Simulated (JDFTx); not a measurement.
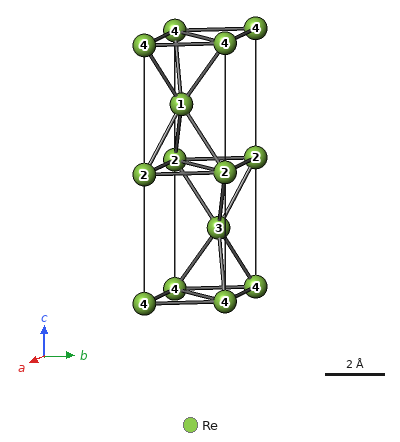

Fig. 1: The starting structure (ball-and-stick view of the cell of the calculation, seen slightly off an axis; atoms are numbered from 1 in the order of the input). Near neighbours in the crystal (not all of them lie inside the picture): Re has 12 Re at 2.75 to 2.77 Å.

## Geometry relaxation of Re (part 1 of 2)

Re (P6₃/mmc, 4 atoms in the cell), computed with Kohn-Sham DFT of a periodic cell, PBE, SPMS-PBE-1.0, no spin polarisation (JDFTx 1.7.0 (patched build)).

The structure derives from a Materials Project entry.

### Log
```
*************** JDFTx 1.7.0 (patched build) ***************

Input parsed successfully to the following command list (including defaults):
[... the input with its defaults ...]

---------- Setting up symmetries ----------

Found 24 point-group symmetries of the bravais lattice
Found 24 space-group symmetries with basis
Applied RMS atom displacement 2.13421e-10 bohrs to make symmetries exact.

---------- Initializing the Grid ----------
R =
[      5.22771     -2.61386            0  ]
[            0      4.52733            0  ]
[            0            0       16.892  ]
unit cell volume = 399.792
G =
[     1.2019   0.693917         -0  ]
[          0    1.38783          0  ]
[          0         -0   0.371963  ]
Minimum fftbox size, Smin = [  44  44  140  ]
Chosen fftbox size, S = [  48  48  140  ]

---------- Initializing tighter grid for wavefunction operations ----------
R =
[      5.22771     -2.61386            0  ]
[            0      4.52733            0  ]
[            0            0       16.892  ]
unit cell volume = 399.792
G =
[     1.2019   0.693917         -0  ]
[          0    1.38783          0  ]
[          0         -0   0.371963  ]
Minimum fftbox size, Smin = [  32  32  100  ]
Chosen fftbox size, S = [  32  32  100  ]

---------- Exchange Correlation functional ----------
Initalized PBE GGA exchange.
Initalized PBE GGA correlation.

---------- Setting up pseudopotentials ----------
Width of ionic core gaussian charges (only for fluid interactions / plotting) set to 0

Reading pseudopotential file 'pseudo/Re.upf':
  'Re' pseudopotential, 'PBE' functional
  Generated using ONCVPSP code by D. R. Hamann
  15 valence electrons, 4 orbitals, 8 projectors, 1001 radial grid points, with lMax = 3
    5S    l: 0   occupation:  2.0   eigenvalue: -3.132941
    5P    l: 1   occupation:  6.0   eigenvalue: -1.727613
    5D    l: 2   occupation:  5.0   eigenvalue: -0.197231
    6S    l: 0   occupation:  2.0   eigenvalue: -0.218419
  Core radius for overlap checks: 2.49 bohrs.

Initialized 1 species with 4 total atoms.

Folded 1 k-points by 4x4x1 to 16 k-points.

---------- Setting up k-points, bands, fillings ----------
Reduced to 4 k-points under symmetry.
Computing the number of bands and number of electrons
Calculating initial fillings.
nElectrons:  60.000000   nBands: 39   nStates: 4

----- Setting up reduced wavefunction bases (one per k-point) -----
average nbasis = 4835.688 , ideal nbasis = 4830.795

---------- Setting up ewald sum ----------
Optimum gaussian width for ewald sums = 2.332625 bohr.
Real space sum over 1183 unit cells with max indices [  6  6  3  ]
Reciprocal space sum over 3025 terms with max indices [  5  5  12  ]

---------- Allocating electronic variables ----------
Initializing wave functions:  linear combination of atomic orbitals
Re pseudo-atom occupations:   s ( 2 2 )  p ( 6 )  d ( 5 )
	FillingsUpdate:  mu: +0.935892926  nElectrons: 60.000000
LCAOMinimize: Iter:   0  F: -320.6751609198786923  |grad|_K:  1.050e-03  alpha:  1.000e+00
	FillingsUpdate:  mu: +0.936966823  nElectrons: 60.000000
LCAOMinimize: Iter:   1  F: -320.6755340780997585  |grad|_K:  7.066e-04  alpha:  1.374e-01  linmin:  6.043e-02  cgtest: -4.071e-01
	FillingsUpdate:  mu: +0.934731917  nElectrons: 60.000000
[... 9 lines of inner loops ...]
LCAOMinimize: 	Predicted alpha/alphaT>3.000000, increasing alphaT to 2.774559e-01.
	FillingsUpdate:  mu: +0.937073389  nElectrons: 60.000000
LCAOMinimize: Iter:   6  F: -320.6761676819742206  |grad|_K:  3.293e-07  alpha:  6.832e-01  linmin:  2.890e-03  cgtest: -4.073e-02
LCAOMinimize: Converged (|Delta F|<1.000000e-06 for 2 iters).

--------- Lattice Minimization ---------

-------- Electronic minimization -----------
Will mix electronic density at each iteration.
	FillingsUpdate:  mu: +0.937073389  nElectrons: 60.000000
	FillingsUpdate:  mu: +0.926089627  nElectrons: 60.000000
SCF: Cycle:  0   F: -320.908932660135974   dF: -2.328e-01   |Residual|: 2.325e-01   |deigs|: 2.064e-02
	FillingsUpdate:  mu: +0.908526362  nElectrons: 60.000000
SCF: Cycle:  1   F: -320.936730701725082   dF: -2.780e-02   |Residual|: 1.058e-01   |deigs|: 2.861e-02
	FillingsUpdate:  mu: +0.896870433  nElectrons: 60.000000
SCF: Cycle:  2   F: -320.944423467782940   dF: -7.693e-03   |Residual|: 2.488e-02   |deigs|: 2.053e-02
	FillingsUpdate:  mu: +0.900057061  nElectrons: 60.000000
SCF: Cycle:  3   F: -320.943771048124461   dF: +6.524e-04   |Residual|: 1.794e-02   |deigs|: 5.923e-03
	FillingsUpdate:  mu: +0.900067195  nElectrons: 60.000000
SCF: Cycle:  4   F: -320.944754366550342   dF: -9.833e-04   |Residual|: 9.777e-03   |deigs|: 5.278e-04
	FillingsUpdate:  mu: +0.899004786  nElectrons: 60.000000
SCF: Cycle:  5   F: -320.944847395152010   dF: -9.303e-05   |Residual|: 1.428e-03   |deigs|: 1.712e-03
	FillingsUpdate:  mu: +0.899078770  nElectrons: 60.000000
SCF: Cycle:  6   F: -320.944848196590044   dF: -8.014e-07   |Residual|: 5.972e-04   |deigs|: 9.281e-05
	FillingsUpdate:  mu: +0.899138532  nElectrons: 60.000000
SCF: Cycle:  7   F: -320.944848459357729   dF: -2.628e-07   |Residual|: 5.692e-05   |deigs|: 1.063e-04
	FillingsUpdate:  mu: +0.899139052  nElectrons: 60.000000
SCF: Cycle:  8   F: -320.944848474515425   dF: -1.516e-08   |Residual|: 2.181e-05   |deigs|: 2.896e-06
	FillingsUpdate:  mu: +0.899137576  nElectrons: 60.000000
SCF: Cycle:  9   F: -320.944848477452126   dF: -2.937e-09   |Residual|: 1.069e-05   |deigs|: 2.269e-06
	FillingsUpdate:  mu: +0.899136301  nElectrons: 60.000000
SCF: Cycle: 10   F: -320.944848478793801   dF: -1.342e-09   |Residual|: 4.082e-06   |deigs|: 1.862e-06
	FillingsUpdate:  mu: +0.899136311  nElectrons: 60.000000
SCF: Cycle: 11   F: -320.944848479094162   dF: -3.004e-10   |Residual|: 2.989e-06   |deigs|: 1.922e-07
	FillingsUpdate:  mu: +0.899135818  nElectrons: 60.000000
SCF: Cycle: 12   F: -320.944848479182326   dF: -8.816e-11   |Residual|: 1.885e-06   |deigs|: 1.195e-06
SCF: Converged (|Delta E|<1.000000e-09 for 2 iters).

Setting wave functions to eigenvectors of Hamiltonian
# Lattice vectors:
R =
[      5.22771     -2.61386            0  ]
[            0      4.52733            0  ]
[            0            0       16.892  ]
unit cell volume = 399.792

# Strain tensor in Cartesian coordinates:
[            0            0            0  ]
[            0            0            0  ]
[            0            0            0  ]

# Stress tensor in Cartesian coordinates [Eh/a0^3]:
[ -0.000221327            0            0  ]
[            0 -0.000221327            0  ]
[            0            0  0.000329087  ]

# Ionic positions in lattice coordinates:
ion Re   0.666666666666667   0.333333333333333   0.750000000000000 1
ion Re   0.000000000000000   0.000000000000000   0.500000000000000 1
ion Re   0.333333333333333   0.666666666666667   0.250000000000000 1
ion Re   0.000000000000000   0.000000000000000   0.000000000000000 1

# Forces in Cartesian coordinates:
force Re  -0.000000000000000  -0.000000000000000   0.000000000000000 1
force Re   0.000000000000000   0.000000000000000   0.000000000000000 1
force Re  -0.000000000000000  -0.000000000000000   0.000000000000000 1
force Re   0.000000000000000   0.000000000000000  -0.000000000000000 1

# Energy components:
   Eewald =     -280.0555084236258949
       EH =       37.9690833473696188
     Eloc =      -68.3953137212170503
      Enl =      -59.5676986181692598
      Exc =      -65.6424482124649842
 Exc_core =       22.5872993091355703
       KE =       92.1608351353387576
-------------------------------------
     Etot =     -320.9437511836332533
       TS =        0.0010972955490533
-------------------------------------
        F =     -320.9448484791823262

LatticeMinimize: Iter:   0  F: -320.944848479182326  |grad|_K:  2.465e-02

#--- Lowdin population analysis ---
# oxidation-state Re +0.113 +0.096 +0.113 +0.096

-------- Electronic minimization -----------
Will mix electronic density at each iteration.
	FillingsUpdate:  mu: +0.899135818  nElectrons: 60.000000
	FillingsUpdate:  mu: +0.897768553  nElectrons: 60.000000
SCF: Cycle:  0   F: -320.945414642559115   dF: -4.638e-05   |Residual|: 1.976e-03   |deigs|: 2.395e-06
	FillingsUpdate:  mu: +0.897810575  nElectrons: 60.000000
SCF: Cycle:  1   F: -320.945413587870462   dF: +1.055e-06   |Residual|: 1.144e-03   |deigs|: 5.864e-05
	FillingsUpdate:  mu: +0.897822312  nElectrons: 60.000000
SCF: Cycle:  2   F: -320.945408185242115   dF: +5.403e-06   |Residual|: 1.387e-03   |deigs|: 9.312e-05
	FillingsUpdate:  mu: +0.897834881  nElectrons: 60.000000
SCF: Cycle:  3   F: -320.945416444223099   dF: -8.259e-06   |Residual|: 9.778e-05   |deigs|: 6.067e-05
	FillingsUpdate:  mu: +0.897830030  nElectrons: 60.000000
SCF: Cycle:  4   F: -320.945416452862673   dF: -8.640e-09   |Residual|: 2.150e-05   |deigs|: 5.763e-06
	FillingsUpdate:  mu: +0.897829708  nElectrons: 60.000000
SCF: Cycle:  5   F: -320.945416459485728   dF: -6.623e-09   |Residual|: 1.755e-05   |deigs|: 9.700e-07
	FillingsUpdate:  mu: +0.897829763  nElectrons: 60.000000
SCF: Cycle:  6   F: -320.945416460004594   dF: -5.189e-10   |Residual|: 2.085e-05   |deigs|: 1.438e-07
	FillingsUpdate:  mu: +0.897829830  nElectrons: 60.000000
SCF: Cycle:  7   F: -320.945416458936336   dF: +1.068e-09   |Residual|: 2.975e-05   |deigs|: 4.590e-07
	FillingsUpdate:  mu: +0.897830052  nElectrons: 60.000000
SCF: Cycle:  8   F: -320.945416460646243   dF: -1.710e-09   |Residual|: 1.372e-05   |deigs|: 1.288e-06
	FillingsUpdate:  mu: +0.897830813  nElectrons: 60.000000
SCF: Cycle:  9   F: -320.945416456856492   dF: +3.790e-09   |Residual|: 5.057e-05   |deigs|: 3.938e-06
	FillingsUpdate:  mu: +0.897830746  nElectrons: 60.000000
SCF: Cycle: 10   F: -320.945416459292687   dF: -2.436e-09   |Residual|: 3.236e-05   |deigs|: 1.194e-06
	FillingsUpdate:  mu: +0.897830628  nElectrons: 60.000000
SCF: Cycle: 11   F: -320.945416461220873   dF: -1.928e-09   |Residual|: 7.806e-06   |deigs|: 1.477e-06
	FillingsUpdate:  mu: +0.897830718  nElectrons: 60.000000
SCF: Cycle: 12   F: -320.945416460944045   dF: +2.768e-10   |Residual|: 1.466e-05   |deigs|: 5.110e-07
	FillingsUpdate:  mu: +0.897830688  nElectrons: 60.000000
SCF: Cycle: 13   F: -320.945416461297441   dF: -3.534e-10   |Residual|: 5.831e-06   |deigs|: 5.440e-07
	FillingsUpdate:  mu: +0.897830686  nElectrons: 60.000000
SCF: Cycle: 14   F: -320.945416461337800   dF: -4.036e-11   |Residual|: 3.843e-06   |deigs|: 1.763e-07
SCF: Converged (|Delta E|<1.000000e-09 for 2 iters).

Setting wave functions to eigenvectors of Hamiltonian
# Lattice vectors:
R =
[      5.23624     -2.61812            0  ]
[  2.82405e-13      4.53472            0  ]
[            0            0       16.851  ]
unit cell volume = 400.125

# Strain tensor in Cartesian coordinates:
[   0.00163047  5.39596e-14            0  ]
[  5.40207e-14   0.00163047            0  ]
[            0            0  -0.00242432  ]

# Stress tensor in Cartesian coordinates [Eh/a0^3]:
[ -0.000184107            0            0  ]
[            0 -0.000184107            0  ]
[            0            0  0.000293068  ]

# Ionic positions in lattice coordinates:
ion Re   0.666666666666667   0.333333333333333   0.750000000000000 1
ion Re   0.000000000000000   0.000000000000000   0.500000000000000 1
ion Re   0.333333333333333   0.666666666666667   0.250000000000000 1
ion Re   0.000000000000000   0.000000000000000   0.000000000000000 1

# Forces in Cartesian coordinates:
force Re   0.000000000000000  -0.000000000000000   0.000000000000000 1
force Re   0.000000000000000  -0.000000000000000  -0.000000000000000 1
force Re   0.000000000000000  -0.000000000000000   0.000000000000000 1
force Re   0.000000000000000   0.000000000000000   0.000000000000000 1

# Energy components:
   Eewald =     -279.9737591246284296
       EH =       38.0005745940040072
     Eloc =      -68.5059155296859217
      Enl =      -59.5663615968559483
      Exc =      -65.6399890131339561
 Exc_core =       22.5872992300429978
       KE =       92.1537371079918586
-------------------------------------
     Etot =     -320.9444143322653531
       TS =        0.0010021290724241
-------------------------------------
        F =     -320.9454164613377998

LatticeMinimize: Iter:   1  F: -320.945416461337800  |grad|_K:  2.129e-02  alpha:  1.000e+00  linmin: -9.994e-01

#--- Lowdin population analysis ---
# oxidation-state Re +0.112 +0.096 +0.112 +0.096

-------- Electronic minimization -----------
Will mix electronic density at each iteration.
	FillingsUpdate:  mu: +0.897830686  nElectrons: 60.000000
	FillingsUpdate:  mu: +0.890203086  nElectrons: 60.000000
SCF: Cycle:  0   F: -320.946633265941671   dF: -1.159e-03   |Residual|: 6.024e-03   |deigs|: 7.511e-05
	FillingsUpdate:  mu: +0.890349925  nElectrons: 60.000000
SCF: Cycle:  1   F: -320.946596047600849   dF: +3.722e-05   |Residual|: 4.311e-03   |deigs|: 2.745e-04
	FillingsUpdate:  mu: +0.890364748  nElectrons: 60.000000
SCF: Cycle:  2   F: -320.946625775468988   dF: -2.973e-05   |Residual|: 3.519e-03   |deigs|: 3.117e-04
	FillingsUpdate:  mu: +0.890426900  nElectrons: 60.000000
SCF: Cycle:  3   F: -320.946666138778141   dF: -4.036e-05   |Residual|: 3.596e-04   |deigs|: 1.362e-04
	FillingsUpdate:  mu: +0.890414808  nElectrons: 60.000000
SCF: Cycle:  4   F: -320.946666221703197   dF: -8.293e-08   |Residual|: 1.477e-04   |deigs|: 1.713e-05
	FillingsUpdate:  mu: +0.890416070  nElectrons: 60.000000
SCF: Cycle:  5   F: -320.946666313260948   dF: -9.156e-08   |Residual|: 3.411e-05   |deigs|: 6.030e-06
	FillingsUpdate:  mu: +0.890415708  nElectrons: 60.000000
SCF: Cycle:  6   F: -320.946666319538622   dF: -6.278e-09   |Residual|: 1.345e-05   |deigs|: 2.020e-06
	FillingsUpdate:  mu: +0.890416463  nElectrons: 60.000000
SCF: Cycle:  7   F: -320.946666321295595   dF: -1.757e-09   |Residual|: 3.678e-06   |deigs|: 1.129e-06
	FillingsUpdate:  mu: +0.890416353  nElectrons: 60.000000
SCF: Cycle:  8   F: -320.946666321766202   dF: -4.706e-10   |Residual|: 3.524e-06   |deigs|: 4.833e-07
	FillingsUpdate:  mu: +0.890416396  nElectrons: 60.000000
SCF: Cycle:  9   F: -320.946666321878865   dF: -1.127e-10   |Residual|: 8.282e-07   |deigs|: 2.917e-07
SCF: Converged (|Delta E|<1.000000e-09 for 2 iters).

Setting wave functions to eigenvectors of Hamiltonian
# Lattice vectors:
R =
[      5.28487     -2.64244            0  ]
[  1.90165e-12      4.57683            0  ]
[            0            0      16.5995  ]
unit cell volume = 401.51

# Strain tensor in Cartesian coordinates:
[    0.0109338  3.63709e-13            0  ]
[  3.63763e-13    0.0109338            0  ]
[            0            0   -0.0173113  ]

# Stress tensor in Cartesian coordinates [Eh/a0^3]:
[  5.03855e-05            0            0  ]
[            0  5.03855e-05            0  ]
[            0            0 -5.42956e-05  ]

# Ionic positions in lattice coordinates:
ion Re   0.666666666666667   0.333333333333333   0.750000000000000 1
ion Re  -0.000000000000000  -0.000000000000000   0.500000000000000 1
ion Re   0.333333333333333   0.666666666666667   0.250000000000000 1
ion Re  -0.000000000000000  -0.000000000000000   0.000000000000000 1

# Forces in Cartesian coordinates:
force Re   0.000000000000000  -0.000000000000000   0.000000000000000 1
force Re  -0.000000000000000  -0.000000000000000   0.000000000000000 1
force Re  -0.000000000000000   0.000000000000000   0.000000000000000 1
force Re   0.000000000000000   0.000000000000000  -0.000000000000000 1

# Energy components:
   Eewald =     -279.6018480112259113
       EH =       38.1557908722844914
     Eloc =      -69.0214815446913690
      Enl =      -59.5609335059280056
      Exc =      -65.6305493795872081
 Exc_core =       22.5872986920346897
       KE =       92.1259428161651215
-------------------------------------
     Etot =     -320.9457800609482092
       TS =        0.0008862609306607
-------------------------------------
        F =     -320.9466663218788653

LatticeMinimize: Iter:   2  F: -320.946666321878865  |grad|_K:  4.883e-03  alpha:  1.000e+00  linmin:  9.805e-01

#--- Lowdin population analysis ---
# oxidation-state Re +0.113 +0.097 +0.113 +0.097
```

Command: `jdftx -c 1 -i Re.in -o Re.out`.
